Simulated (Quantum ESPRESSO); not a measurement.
# Bands of MoS₂ along high-symmetry lines

MoS₂, trigonal, space group R3m (No. 160), with a = 3.160 Å and c = 18.450 Å. The bands below were calculated in Quantum ESPRESSO with the LDA functional (a plane-wave cutoff of 544 eV and 10 × 10 × 10 k-points). Dots are the computed points. Zero is the top of the valence band.

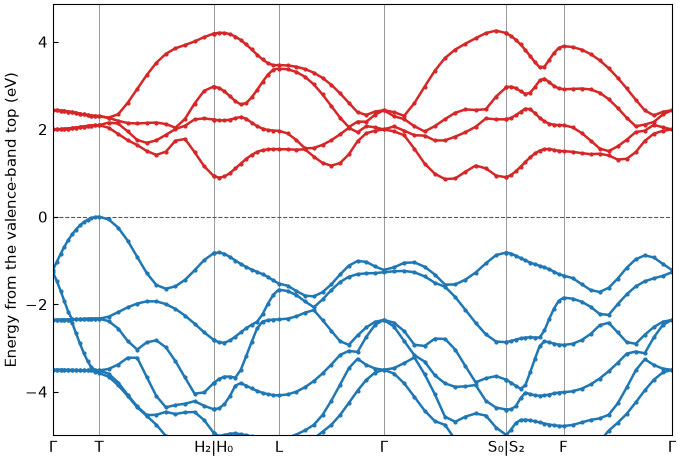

On the lines shown, the highest filled state is at T, the lowest empty one between S₀ and Γ (about 50 % of the way from S₀). That makes an indirect gap of 0.86 eV. Vertical transitions start at 1.71 eV, between H₀ and L (about 8 % of the way from H₀). Gaps from LDA tend to fall short of measured ones, often by a third or more. Spin–orbit coupling isn't included.

Measured cost of this study's runs, whether or not they are used above (Quantum ESPRESSO's pw.x, LDA, MoS2, 3 atoms, cutoff 544.2 eV), all on 2 MPI ranks of Arm Neoverse V1, shared host:

| run | k-mesh | wall time |
| --- | --- | --- |
| SCF | 10×10×10 | 2.2 min |
| bands at fixed density | – | 100 s |

Each time is that of one step. Some steps read the files of earlier runs, which need not all be listed here.

[This study's Quantum ESPRESSO runs used version 7.5.]
